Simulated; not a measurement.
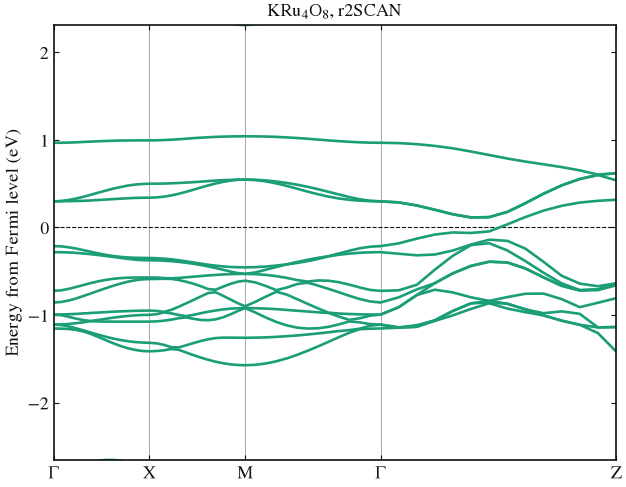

Band structure. Energies are counted from the Fermi level.

The input:

```
crystal:
  lattice:
    - [0.0, 0.0, 3.120813]
    - [4.932721, -4.932721, 1.560406]
    - [4.932721, 4.932721, -1.560406]
  atoms:
    - { symbol: O, position: [0.1578, 0.388, 0.7036] }
    - { symbol: O, position: [0.5458, 0.2964, 0.388] }
    - { symbol: O, position: [0.8422, 0.612, 0.2964] }
    - { symbol: O, position: [0.4542, 0.7036, 0.612] }
    - { symbol: K, position: [0.5, 0.0, 0.0] }
    - { symbol: Ru, position: [0.1677, 0.1825, 0.5179] }
    - { symbol: Ru, position: [0.3502, 0.4821, 0.1825] }
    - { symbol: Ru, position: [0.8323, 0.8175, 0.4821] }
    - { symbol: Ru, position: [0.6498, 0.5179, 0.8175] }
    - { symbol: O, position: [0.1985, 0.9493, 0.3463] }
    - { symbol: O, position: [0.1478, 0.6537, 0.9493] }
    - { symbol: O, position: [0.8015, 0.0507, 0.6537] }
    - { symbol: O, position: [0.8522, 0.3463, 0.0507] }
  symmetry: { tolerance: 0.0003 }
kpoints:
  mp_grid: { grid: [10, 5, 5], shift: [0, 0, 0] }
  band_path:
    path:
      - [0.0, 0.0, 0.0]
      - [0.0, 0.0, 0.5]
      - [0.0, 0.5, 0.5]
      - [0.0, 0.0, 0.0]
      - [0.55003483, 0.27501741, -0.27501741]
    npoints: 13
magnetization:
  spin_polarized: false
scf:
  occupations: { method: fermi_dirac }
  lower_state_search: "off"
  max_iter: 200
hamiltonian:
  pseudopotentials: { kind: paw }
  xc: r2scan
basis:
  ecutwfc: 500
  fft_grid_basis: typed
output:
  forces: true
  stress: true
  eigenvalues: true
  bader: true
  populations: true
  elf: true
  write_potential: true
  volumetric_format: npy
  dos:
    e_range: [-12, 8]
    de: 0.05
    projected: { site_lists: { K: [K], O: [O], Ru: [Ru] } }
checkpoint:
  read: saved_state
```

Q: Is there a gap at the Fermi level?

A: A metal: 1 band crosses the Fermi level along this path.

Q: Which levels at Γ lie nearest to the Fermi level?

A: At Γ the nearest levels lie 0.21 eV below and 0.30 eV above the Fermi level.

Q: On which lines of the path do bands cross the Fermi level?

A: Bands cross the Fermi level on Γ–Z, and not on Γ–X, X–M and M–Γ.

The electron count is odd and the run has no spin polarisation, so a magnetic state may lie lower.

Cost: the run behind this (13 atoms in its input) needed 2.6 min of wall time on one thread (processor not recorded). The program was a development build.
